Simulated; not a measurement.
**GeHO (doublet): PBE, r2SCAN, PBE0, B3LYP, wB97M-V, B2PLYP, RPA-PBE over vertical spin and charge gaps, cc-pVDZ**

How well do these functionals follow the top wave-function level for GeHO (doublet) over vertical spin and charge gaps?

Computed with an electronic-structure code, Gaussian basis. Level: cc-pVDZ, all electrons in the functionals, frozen cores in the correlation of double hybrids and RPA.

Plan: PBE, r2SCAN, PBE0, B3LYP, wB97M-V, B2PLYP, RPA-PBE, at charge 0, doublet; charge 0, quartet; charge 1, singlet; charge 1, triplet.

9 further runs of the same task are left out: 5 for a known fault of the program, 4 set aside as unsound or not needed.

### Step 1. The geometry

The geometry is a PBE0/def2-TZVP stationary point (not a proven minimum). No spin-orbit coupling is included. The filled d shell of Ge may be among the frozen orbitals whatever the setting's name suggests; the logs give the count.

3 atoms, charge 0, spin multiplicity 2.

Atoms are counted from 1 here; the program's logs count them from 0.

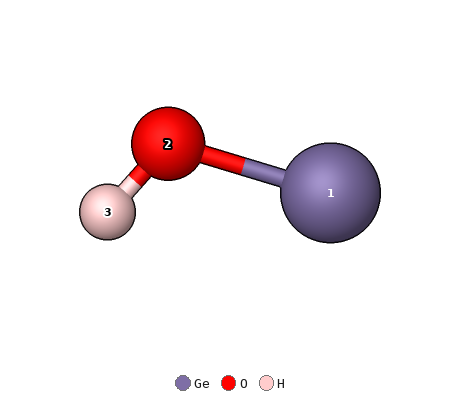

The geometry (germanium purple, oxygen red, hydrogen pink); atoms are numbered from 1 in the order of the file.

No dispersion term is added; wB97M-V holds VV10 nonlocal correlation. B3LYP takes the VWN-RPA correlation.

The geometry shown and the zero of energy belong to the point charge 0, doublet. The yardstick, UCCSDTQ, and other wave-function levels (R restricted, U unrestricted, valence and pair active spaces) come from earlier runs.

### Step 2. PBE, charge 0, doublet

in.yaml reads:

```yaml
crystal:
  periodic: [false, false, false]
  atoms:
    - {symbol: Ge, position_ang: [0.000000, 0.013397, 0.343250]}
    - {symbol: O, position_ang: [0.000000, -0.107250, -1.438746]}
    - {symbol: H, position_ang: [0.000000, 0.736912, -1.899543]}
basis:
  gaussian: {orbitals: cc-pVDZ}
magnetization: {spin_polarized: true, initial_magnetization: 1}
hamiltonian: {xc: {name: PBE}}
output: {orbitals: {seedname: orbitals}}
```

Launch:

```
dft run in.yaml --threads 1 --pin off --events-out ev --progress --plain --max-ram 2816MiB --backend cpu
```

Output, shortened:

```text
Functional definition: PBE
  name "PBE"
  cite "Perdew, Burke & Ernzerhof, Phys. Rev. Lett. 77, 3865 (1996) doi:10.1103/PhysRevLett.77.3865"
  parent pbe
[...]
568 factors; their error is unknown
[...]
mean field -58569.38087393 eV, -2152.3850473646 hartree, gradient 1.4e-5 eV, S^2 0.752719; 4 other end points of the search recorded, 0 dependent functions left out
reference -58569.38089938 eV, -2152.3850483000 hartree; 21, 20 occupied and 25, 26 virtual orbitals, 568 factors
Total energy: -58569.38089938 eV, -2152.3850483000 hartree
```

Run time: 1.6 s. Hardware: 1 thread of AMD EPYC 7R13, shared host.

From the report: ⟨S²⟩ of the determinant 0.753 (pure doublet: 0.75).

### Step 3. PBE, charge 0, quartet

Edit in.yaml of step 2 so:

```diff
@@ -8,3 +8,3 @@
   gaussian: {orbitals: cc-pVDZ}
-magnetization: {spin_polarized: true, initial_magnetization: 1}
+magnetization: {spin_polarized: true, initial_magnetization: 3}
 hamiltonian: {xc: {name: PBE}}
```

Same command.

Output, shortened:

```text
Functional definition: PBE
  name "PBE"
  cite "Perdew, Burke & Ernzerhof, Phys. Rev. Lett. 77, 3865 (1996) doi:10.1103/PhysRevLett.77.3865"
  parent pbe
[...]
568 factors; their error is unknown
[...]
mean field -58565.57576716 eV, -2152.2452122702 hartree, gradient 1.9e-5 eV, S^2 3.752016; 4 other end points of the search recorded, 0 dependent functions left out
reference -58565.57579396 eV, -2152.2452132548 hartree; 22, 19 occupied and 24, 27 virtual orbitals, 568 factors
Total energy: -58565.57579396 eV, -2152.2452132548 hartree
```

It took 1.6 s on 1 thread of AMD EPYC 7R13, shared host.

From the report: ⟨S²⟩ of the determinant 3.752 (pure quartet: 3.75).

From charge 0, doublet: +367.1 kJ/mol.

### Step 4. PBE, charge 1, singlet

Edit in.yaml of step 3 so:

```diff
@@ -8,3 +8,3 @@
   gaussian: {orbitals: cc-pVDZ}
-magnetization: {spin_polarized: true, initial_magnetization: 3}
+total_charge: 1
 hamiltonian: {xc: {name: PBE}}
```

The command is unchanged.

Output, shortened:

```text
Functional definition: PBE
  name "PBE"
  cite "Perdew, Burke & Ernzerhof, Phys. Rev. Lett. 77, 3865 (1996) doi:10.1103/PhysRevLett.77.3865"
  parent pbe
[...]
568 factors; their error is unknown
[...]
mean field -58562.41055596 eV, -2152.1288929038 hartree, gradient 1.5e-5 eV, S^2 0.000000; 0 other end points of the search recorded, 0 dependent functions left out
reference -58562.41058088 eV, -2152.1288938197 hartree; 20, 20 occupied and 26, 26 virtual orbitals, 568 factors
Total energy: -58562.41058088 eV, -2152.1288938197 hartree
```

Run time: 0.37 s. Hardware: 1 thread of AMD EPYC 7R13, shared host.

From charge 0, doublet: +672.5 kJ/mol.

### Step 5. PBE, charge 1, triplet

Edit in.yaml of step 4 so:

```diff
@@ -9,2 +9,3 @@
 total_charge: 1
+magnetization: {spin_polarized: true, initial_magnetization: 2}
 hamiltonian: {xc: {name: PBE}}
```

The command is unchanged.

Output, shortened:

```text
Functional definition: PBE
  name "PBE"
  cite "Perdew, Burke & Ernzerhof, Phys. Rev. Lett. 77, 3865 (1996) doi:10.1103/PhysRevLett.77.3865"
  parent pbe
[...]
568 factors; their error is unknown
[...]
mean field -58558.40604085 eV, -2151.9817296880 hartree, gradient 6.4e-6 eV, S^2 2.003317; 11 other end points of the search recorded, 0 dependent functions left out
reference -58558.40606847 eV, -2151.9817307032 hartree; 21, 19 occupied and 25, 27 virtual orbitals, 568 factors
Total energy: -58558.40606847 eV, -2151.9817307032 hartree
```

Run time: 3.3 s. Hardware: 1 thread of AMD EPYC 7R13, shared host.

From the report: ⟨S²⟩ of the determinant 2.003 (pure triplet: 2.00).

From charge 0, doublet: +1058.9 kJ/mol.

### Step 6. r2SCAN, charge 0, doublet

in.yaml reads:

```yaml
crystal:
  periodic: [false, false, false]
  atoms:
    - {symbol: Ge, position_ang: [0.000000, 0.013397, 0.343250]}
    - {symbol: O, position_ang: [0.000000, -0.107250, -1.438746]}
    - {symbol: H, position_ang: [0.000000, 0.736912, -1.899543]}
basis:
  gaussian: {orbitals: cc-pVDZ}
magnetization: {spin_polarized: true, initial_magnetization: 1}
hamiltonian: {xc: {name: r2SCAN}}
output: {forces: true}
```

Launched as before.

Output:

```text
Functional definition: r2SCAN
  name "r2SCAN"
  cite "Furness, Kaplan, Ning, Perdew & Sun, J. Phys. Chem. Lett. 11, 8208 (2020) doi:10.1021/acs.jpclett.0c02405"
  cite "Furness, Kaplan, Ning, Perdew & Sun, J. Phys. Chem. Lett. 11, 9248 (2020) doi:10.1021/acs.jpclett.0c03077"
  parent r2scan
  parameter k0 = 0.174
  parameter k1 = 0.065
  parameter a1 = 4.9479
  exchange = r2scan_x(k0 = k0, k1 = k1, a1 = a1)
  correlation = r2scan_c
568 factors; their error is unknown
mean field evaluation 1: about -58573.6945 eV, gradient 3.7e1 eV
mean field evaluation 2: about -58499.7048 eV, gradient 1.2e2 eV
mean field evaluation 4: about -58578.6078 eV, gradient 3.7e0 eV
mean field evaluation 8: about -58578.7042 eV, gradient 2.5e-2 eV
mean field evaluation 16: about -58578.6885 eV, gradient 6.5e-5 eV
mean field evaluation 32: about -58578.3076 eV, gradient 4.8e-1 eV
mean field -58578.68853267 eV, -2152.7270975146 hartree, gradient 7.2e-6 eV, S^2 0.755529; 4 other end points of the search recorded, 0 dependent functions left out
the calculation of the forces begins
reference -58578.68854149 eV, -2152.7270978386 hartree; 21, 20 occupied and 25, 26 virtual orbitals, 568 factors
Total energy: -58578.68854149 eV, -2152.7270978386 hartree
Atom 0 at     0.000000     0.013397     0.343250 Å, force     0.000000     0.056326     0.426851 eV/Å
Atom 1 at     0.000000    -0.107250    -1.438746 Å, force     0.000000    -0.505666    -0.239472 eV/Å
Atom 2 at     0.000000     0.736912    -1.899543 Å, force    -0.000000     0.449340    -0.187380 eV/Å
Dipole moment:    -0.000000     0.289098    -0.042396 e Å
```

Run time: 4.3 s. Hardware: 1 thread of AMD EPYC 7R13, shared host.

From the report: ⟨S²⟩ of the determinant 0.756 (pure doublet: 0.75).

### Step 7. r2SCAN, charge 0, quartet

Edit in.yaml of step 6 so:

```diff
@@ -8,4 +8,3 @@
   gaussian: {orbitals: cc-pVDZ}
-magnetization: {spin_polarized: true, initial_magnetization: 1}
+magnetization: {spin_polarized: true, initial_magnetization: 3}
 hamiltonian: {xc: {name: r2SCAN}}
-output: {forces: true}
```

Launched as before.

Output, shortened:

```text
Functional definition: r2SCAN
  name "r2SCAN"
  cite "Furness, Kaplan, Ning, Perdew & Sun, J. Phys. Chem. Lett. 11, 8208 (2020) doi:10.1021/acs.jpclett.0c02405"
  cite "Furness, Kaplan, Ning, Perdew & Sun, J. Phys. Chem. Lett. 11, 9248 (2020) doi:10.1021/acs.jpclett.0c03077"
  parent r2scan
[...]
568 factors; their error is unknown
[...]
mean field -58575.12894789 eV, -2152.5962851866 hartree, gradient 4.8e-5 eV, S^2 3.754772; 4 other end points of the search recorded, 0 dependent functions left out
reference -58575.12895702 eV, -2152.5962855221 hartree; 22, 19 occupied and 24, 27 virtual orbitals, 568 factors
Total energy: -58575.12895702 eV, -2152.5962855221 hartree
```

Run time: 4.3 s. Hardware: 1 thread of AMD EPYC 7R13, shared host.

From the report: ⟨S²⟩ of the determinant 3.755 (pure quartet: 3.75).

From charge 0, doublet: +343.4 kJ/mol.

### Step 8. r2SCAN, charge 1, singlet

Edit in.yaml of step 7 so:

```diff
@@ -8,3 +8,3 @@
   gaussian: {orbitals: cc-pVDZ}
-magnetization: {spin_polarized: true, initial_magnetization: 3}
+total_charge: 1
 hamiltonian: {xc: {name: r2SCAN}}
```

The command is unchanged.

Output, shortened:

```text
Functional definition: r2SCAN
  name "r2SCAN"
  cite "Furness, Kaplan, Ning, Perdew & Sun, J. Phys. Chem. Lett. 11, 8208 (2020) doi:10.1021/acs.jpclett.0c02405"
  cite "Furness, Kaplan, Ning, Perdew & Sun, J. Phys. Chem. Lett. 11, 9248 (2020) doi:10.1021/acs.jpclett.0c03077"
  parent r2scan
[...]
568 factors; their error is unknown
[...]
mean field -58571.49089916 eV, -2152.4625893617 hartree, gradient 7.6e-5 eV, S^2 0.000000; 0 other end points of the search recorded, 0 dependent functions left out
reference -58571.49090648 eV, -2152.4625896308 hartree; 20, 20 occupied and 26, 26 virtual orbitals, 568 factors
Total energy: -58571.49090648 eV, -2152.4625896308 hartree
```

Run time: 1 s. Hardware: 1 thread of AMD EPYC 7R13, shared host.

From charge 0, doublet: +694.5 kJ/mol.

### Step 9. r2SCAN, charge 1, triplet

Edit in.yaml of step 8 so:

```diff
@@ -9,2 +9,3 @@
 total_charge: 1
+magnetization: {spin_polarized: true, initial_magnetization: 2}
 hamiltonian: {xc: {name: r2SCAN}}
```

The command is unchanged.

Output, shortened:

```text
Functional definition: r2SCAN
  name "r2SCAN"
  cite "Furness, Kaplan, Ning, Perdew & Sun, J. Phys. Chem. Lett. 11, 8208 (2020) doi:10.1021/acs.jpclett.0c02405"
  cite "Furness, Kaplan, Ning, Perdew & Sun, J. Phys. Chem. Lett. 11, 9248 (2020) doi:10.1021/acs.jpclett.0c03077"
  parent r2scan
[...]
568 factors; their error is unknown
[...]
mean field -58567.67121490 eV, -2152.3222185543 hartree, gradient 9.5e-6 eV, S^2 2.007858; 11 other end points of the search recorded, 0 dependent functions left out
reference -58567.67122442 eV, -2152.3222189039 hartree; 21, 19 occupied and 25, 27 virtual orbitals, 568 factors
Total energy: -58567.67122442 eV, -2152.3222189039 hartree
```

Run time: 13 s. Hardware: 1 thread of AMD EPYC 7R13, shared host.

From the report: ⟨S²⟩ of the determinant 2.008 (pure triplet: 2.00).

From charge 0, doublet: +1063.0 kJ/mol.

### Step 10. PBE0, charge 0, doublet

Edit in.yaml of step 9 so:

```diff
@@ -8,4 +8,4 @@
   gaussian: {orbitals: cc-pVDZ}
-total_charge: 1
-magnetization: {spin_polarized: true, initial_magnetization: 2}
-hamiltonian: {xc: {name: r2SCAN}}
+magnetization: {spin_polarized: true, initial_magnetization: 1}
+hamiltonian: {xc: {name: PBE0}}
+output: {forces: true, orbitals: {seedname: orbitals}}
```

Same command.

Output:

```text
Functional definition: PBE0
  name "PBE0"
  cite "Adamo & Barone, J. Chem. Phys. 110, 6158 (1999) doi:10.1063/1.478522"
  cite "Perdew, Burke & Ernzerhof, Phys. Rev. Lett. 77, 3865 (1996) doi:10.1103/PhysRevLett.77.3865"
  parent pbe
  parameter a = 0.25
  parameter kappa = 0.804
  parameter beta = 0.06672455060314922
  exchange = (1 - a)*pbe_x(kappa = kappa, mu = beta*pi^2/3) + a*exact_x
  correlation = pbe_c(beta = beta)
501 factors; integrals over basis functions are off by at most 1.4e-3 eV
mean field evaluation 1: about -58566.3382 eV, gradient 3.4e1 eV
mean field evaluation 2: about -58530.9991 eV, gradient 9.2e1 eV
mean field evaluation 4: about -58570.6577 eV, gradient 1.5e0 eV
mean field evaluation 8: about -58570.7140 eV, gradient 8.1e-2 eV
mean field evaluation 16: about -58570.7141 eV, gradient 1.6e-4 eV
mean field -58570.71408569 eV, -2152.4340419930 hartree, gradient 3.4e-6 eV, S^2 0.754001; 1 other end points of the search recorded, 0 dependent functions left out
the calculation of the forces begins
reference -58570.71410464 eV, -2152.4340426895 hartree; 21, 20 occupied and 25, 26 virtual orbitals, 501 factors
Total energy: -58570.71410464 eV, -2152.4340426895 hartree
Atom 0 at     0.000000     0.013397     0.343250 Å, force     0.000000     0.044356     0.350995 eV/Å
Atom 1 at     0.000000    -0.107250    -1.438746 Å, force     0.000000    -0.335104    -0.235756 eV/Å
Atom 2 at     0.000000     0.736912    -1.899543 Å, force    -0.000000     0.290748    -0.115238 eV/Å
Dipole moment:    -0.000000     0.292010    -0.010778 e Å
```

Wall time 1.6 s (1 thread of AMD EPYC 7R13, shared host).

From the report: ⟨S²⟩ of the determinant 0.754 (pure doublet: 0.75).

### Step 11. PBE0, charge 0, quartet

Edit in.yaml of step 10 so:

```diff
@@ -8,4 +8,4 @@
   gaussian: {orbitals: cc-pVDZ}
-magnetization: {spin_polarized: true, initial_magnetization: 1}
+magnetization: {spin_polarized: true, initial_magnetization: 3}
 hamiltonian: {xc: {name: PBE0}}
-output: {forces: true, orbitals: {seedname: orbitals}}
+output: {orbitals: {seedname: orbitals}}
```

Launched as before.

Output, shortened:

```text
Functional definition: PBE0
  name "PBE0"
  cite "Adamo & Barone, J. Chem. Phys. 110, 6158 (1999) doi:10.1063/1.478522"
  cite "Perdew, Burke & Ernzerhof, Phys. Rev. Lett. 77, 3865 (1996) doi:10.1103/PhysRevLett.77.3865"
  parent pbe
[...]
501 factors; integrals over basis functions are off by at most 1.4e-3 eV
[...]
mean field -58567.04789555 eV, -2152.2993119905 hartree, gradient 4.0e-6 eV, S^2 3.754879; 1 other end points of the search recorded, 0 dependent functions left out
reference -58567.04791589 eV, -2152.2993127381 hartree; 22, 19 occupied and 24, 27 virtual orbitals, 501 factors
Total energy: -58567.04791589 eV, -2152.2993127381 hartree
```

It took 1.3 s on 1 thread of AMD EPYC 7R13, shared host.

From the report: ⟨S²⟩ of the determinant 3.755 (pure quartet: 3.75).

From charge 0, doublet: +353.7 kJ/mol.

### Step 12. PBE0, charge 1, singlet

Edit in.yaml of step 11 so:

```diff
@@ -8,3 +8,3 @@
   gaussian: {orbitals: cc-pVDZ}
-magnetization: {spin_polarized: true, initial_magnetization: 3}
+total_charge: 1
 hamiltonian: {xc: {name: PBE0}}
```

Launched as before.

Output, shortened:

```text
Functional definition: PBE0
  name "PBE0"
  cite "Adamo & Barone, J. Chem. Phys. 110, 6158 (1999) doi:10.1063/1.478522"
  cite "Perdew, Burke & Ernzerhof, Phys. Rev. Lett. 77, 3865 (1996) doi:10.1103/PhysRevLett.77.3865"
  parent pbe
[...]
500 factors; integrals over basis functions are off by at most 1.4e-3 eV
[...]
mean field -58563.59229304 eV, -2152.1723209406 hartree, gradient 7.6e-5 eV, S^2 0.000000; 0 other end points of the search recorded, 0 dependent functions left out
reference -58563.59231166 eV, -2152.1723216249 hartree; 20, 20 occupied and 26, 26 virtual orbitals, 500 factors
Total energy: -58563.59231166 eV, -2152.1723216249 hartree
```

Wall time 0.7 s (1 thread of AMD EPYC 7R13, shared host).

From charge 0, doublet: +687.1 kJ/mol.

### Step 13. PBE0, charge 1, triplet

Edit in.yaml of step 12 so:

```diff
@@ -9,2 +9,3 @@
 total_charge: 1
+magnetization: {spin_polarized: true, initial_magnetization: 2}
 hamiltonian: {xc: {name: PBE0}}
```

Launched as before.

Output, shortened:

```text
Functional definition: PBE0
  name "PBE0"
  cite "Adamo & Barone, J. Chem. Phys. 110, 6158 (1999) doi:10.1063/1.478522"
  cite "Perdew, Burke & Ernzerhof, Phys. Rev. Lett. 77, 3865 (1996) doi:10.1103/PhysRevLett.77.3865"
  parent pbe
[...]
500 factors; integrals over basis functions are off by at most 1.4e-3 eV
[...]
mean field -58559.71508468 eV, -2152.0298361613 hartree, gradient 1.2e-5 eV, S^2 2.008488; 2 other end points of the search recorded, 0 dependent functions left out
reference -58559.71510539 eV, -2152.0298369225 hartree; 21, 19 occupied and 25, 27 virtual orbitals, 500 factors
Total energy: -58559.71510539 eV, -2152.0298369225 hartree
```

Wall time 1.7 s (1 thread of AMD EPYC 7R13, shared host).

From the report: ⟨S²⟩ of the determinant 2.008 (pure triplet: 2.00).

From charge 0, doublet: +1061.2 kJ/mol.

### Step 14. B3LYP, charge 0, doublet

Edit in.yaml of step 13 so:

```diff
@@ -8,5 +8,3 @@
   gaussian: {orbitals: cc-pVDZ}
-total_charge: 1
-magnetization: {spin_polarized: true, initial_magnetization: 2}
-hamiltonian: {xc: {name: PBE0}}
-output: {orbitals: {seedname: orbitals}}
+magnetization: {spin_polarized: true, initial_magnetization: 1}
+hamiltonian: {xc: {name: B3LYP}}
```

Launched as before.

Output, shortened:

```text
Functional definition: B3LYP
  name "B3LYP"
  cite "Stephens, Devlin, Chabalowski & Frisch, J. Phys. Chem. 98, 11623 (1994) doi:10.1021/j100096a001"
  cite "Becke, Phys. Rev. A 38, 3098 (1988) doi:10.1103/PhysRevA.38.3098"
  cite "Lee, Yang & Parr, Phys. Rev. B 37, 785 (1988) doi:10.1103/PhysRevB.37.785"
  cite "Vosko, Wilk & Nusair, Can. J. Phys. 58, 1200 (1980) doi:10.1139/p80-159"
[...]
501 factors; integrals over basis functions are off by at most 1.4e-3 eV
[...]
mean field -58581.34354809 eV, -2152.8246675313 hartree, gradient 2.8e-6 eV, S^2 0.752493; 1 other end points of the search recorded, 0 dependent functions left out
reference -58581.34371247 eV, -2152.8246735722 hartree; 21, 20 occupied and 25, 26 virtual orbitals, 501 factors
Total energy: -58581.34371247 eV, -2152.8246735722 hartree
```

It took 1.4 s on 1 thread of AMD EPYC 7R13, shared host.

From the report: ⟨S²⟩ of the determinant 0.752 (pure doublet: 0.75).

### Step 15. B3LYP, charge 0, quartet

Edit in.yaml of step 14 so:

```diff
@@ -8,3 +8,3 @@
   gaussian: {orbitals: cc-pVDZ}
-magnetization: {spin_polarized: true, initial_magnetization: 1}
+magnetization: {spin_polarized: true, initial_magnetization: 3}
 hamiltonian: {xc: {name: B3LYP}}
```

Same command.

Output, shortened:

```text
Functional definition: B3LYP
  name "B3LYP"
  cite "Stephens, Devlin, Chabalowski & Frisch, J. Phys. Chem. 98, 11623 (1994) doi:10.1021/j100096a001"
  cite "Becke, Phys. Rev. A 38, 3098 (1988) doi:10.1103/PhysRevA.38.3098"
  cite "Lee, Yang & Parr, Phys. Rev. B 37, 785 (1988) doi:10.1103/PhysRevB.37.785"
  cite "Vosko, Wilk & Nusair, Can. J. Phys. 58, 1200 (1980) doi:10.1139/p80-159"
[...]
501 factors; integrals over basis functions are off by at most 1.4e-3 eV
[...]
mean field -58577.39780757 eV, -2152.6796642420 hartree, gradient 2.1e-5 eV, S^2 3.754234; 1 other end points of the search recorded, 0 dependent functions left out
reference -58577.39797026 eV, -2152.6796702208 hartree; 22, 19 occupied and 24, 27 virtual orbitals, 501 factors
Total energy: -58577.39797026 eV, -2152.6796702208 hartree
```

Run time: 1.3 s. Hardware: 1 thread of AMD EPYC 7R13, shared host.

From the report: ⟨S²⟩ of the determinant 3.754 (pure quartet: 3.75).

From charge 0, doublet: +380.7 kJ/mol.

### Step 16. B3LYP, charge 1, singlet

Edit in.yaml of step 15 so:

```diff
@@ -8,3 +8,3 @@
   gaussian: {orbitals: cc-pVDZ}
-magnetization: {spin_polarized: true, initial_magnetization: 3}
+total_charge: 1
 hamiltonian: {xc: {name: B3LYP}}
```

Launched as before.

Output, shortened:

```text
Functional definition: B3LYP
  name "B3LYP"
  cite "Stephens, Devlin, Chabalowski & Frisch, J. Phys. Chem. 98, 11623 (1994) doi:10.1021/j100096a001"
  cite "Becke, Phys. Rev. A 38, 3098 (1988) doi:10.1103/PhysRevA.38.3098"
  cite "Lee, Yang & Parr, Phys. Rev. B 37, 785 (1988) doi:10.1103/PhysRevB.37.785"
  cite "Vosko, Wilk & Nusair, Can. J. Phys. 58, 1200 (1980) doi:10.1139/p80-159"
[...]
500 factors; integrals over basis functions are off by at most 1.4e-3 eV
[...]
mean field -58574.27049014 eV, -2152.5647374460 hartree, gradient 4.1e-5 eV, S^2 0.000000; 0 other end points of the search recorded, 0 dependent functions left out
reference -58574.27065403 eV, -2152.5647434689 hartree; 20, 20 occupied and 26, 26 virtual orbitals, 500 factors
Total energy: -58574.27065403 eV, -2152.5647434689 hartree
```

Run time: 0.67 s. Hardware: 1 thread of AMD EPYC 7R13, shared host.

From charge 0, doublet: +682.4 kJ/mol.

### Step 17. B3LYP, charge 1, triplet

Edit in.yaml of step 16 so:

```diff
@@ -9,2 +9,3 @@
 total_charge: 1
+magnetization: {spin_polarized: true, initial_magnetization: 2}
 hamiltonian: {xc: {name: B3LYP}}
```

Launched as before.

Output, shortened:

```text
Functional definition: B3LYP
  name "B3LYP"
  cite "Stephens, Devlin, Chabalowski & Frisch, J. Phys. Chem. 98, 11623 (1994) doi:10.1021/j100096a001"
  cite "Becke, Phys. Rev. A 38, 3098 (1988) doi:10.1103/PhysRevA.38.3098"
  cite "Lee, Yang & Parr, Phys. Rev. B 37, 785 (1988) doi:10.1103/PhysRevB.37.785"
  cite "Vosko, Wilk & Nusair, Can. J. Phys. 58, 1200 (1980) doi:10.1139/p80-159"
[...]
500 factors; integrals over basis functions are off by at most 1.4e-3 eV
[...]
mean field -58570.23271326 eV, -2152.4163518827 hartree, gradient 7.9e-6 eV, S^2 2.006187; 2 other end points of the search recorded, 0 dependent functions left out
reference -58570.23287857 eV, -2152.4163579576 hartree; 21, 19 occupied and 25, 27 virtual orbitals, 500 factors
Total energy: -58570.23287857 eV, -2152.4163579576 hartree
```

Wall time 1.6 s (1 thread of AMD EPYC 7R13, shared host).

From the report: ⟨S²⟩ of the determinant 2.006 (pure triplet: 2.00).

From charge 0, doublet: +1072.0 kJ/mol.

(Part 1 of 2 ends here.)
